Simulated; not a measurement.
**Ir4S (slab): density, localisation and related maps**

```xyz
5
Lattice="2.7368 0.0000 0.0000 0.0000 3.8704 0.0000 0.0000 0.0000 19.4599" Properties=species:S:1:pos:R:3 pbc="T T T"
Ir    1.3684    1.9352    4.0000
Ir    0.0000    0.0000    5.3684
Ir    1.3684    1.9352    6.7220
Ir    0.0000    0.0000    7.9599
S     1.3684    0.9676    9.5038
```

A point of a scan over the structure, not its minimum; not relaxed (largest force 1.6 eV/Å); computed without spin polarisation; PAW files of the earlier set (soft_1).

Method: DFT PBE, scalar-relativistic, plane waves, PAW.

The density is the valence pseudo-density of a PAW calculation; it isn't the true density close to the nuclei.

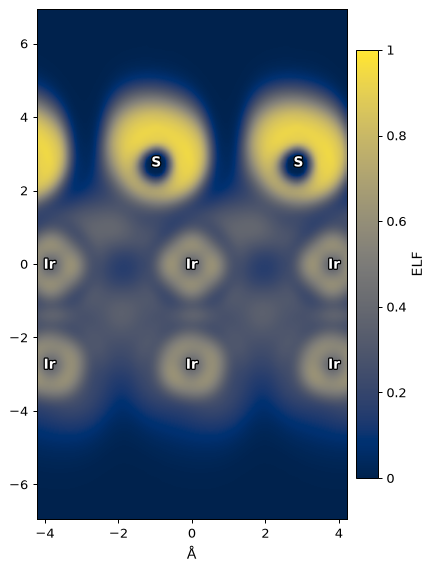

Figure 1. Electron localisation function on the (100) plane of the calculation cell, a cut from vacuum to vacuum.

Question: Interpret the plot.

Answer: The section cuts through Ir and S sites.
Ir–Ir (2.72 Å): the ELF is about 0.35 at the midpoint.
The features right at Ir lie inside the PAW spheres, where the map follows smoothed inner orbitals and isn't to be read closely.

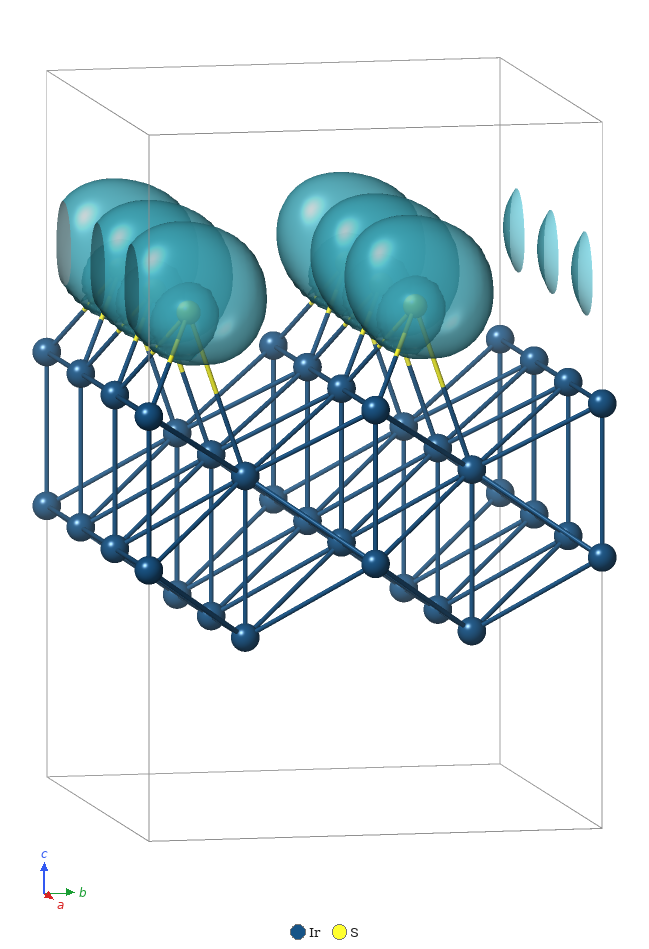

Figure 2. Isosurface of the electron localisation function at 0.7 (cyan), seen slightly off an axis. Core shells and regions of very low density are left out. Sticks mark near contacts.

Question: Describe the localisation domains.

Answer: The ELF exceeds this value in one region wrapped around S (its valence shell), counted in one cell of 5 atoms. Counts are for one cell; the picture repeats the cell along the surface. Profiles from the grid: Ir–S (2.28 Å): the ELF peaks at about 0.80 in the valence shell of S, 0.8 Å from its nucleus, and is about 0.45 at the midpoint. Ir–Ir (2.59 Å): the ELF is about 0.40 at the midpoint.

Question: Does the calculation give a band gap?

Answer: It is metallic or semimetallic at this level of theory: no gap opens.

Timing: the PBE relaxation behind this (5 atoms in its input) took 39 s of wall time on 2 threads of Arm Neoverse V2, with a peak memory of 0.5 GiB. The command was `dft run input.yaml --threads 2 --pin off --max-ram 6144MiB --backend cpu --events-out ev --progress --plain --runs-dir out`. The host was shared, so the time is rough. The program was a development build.
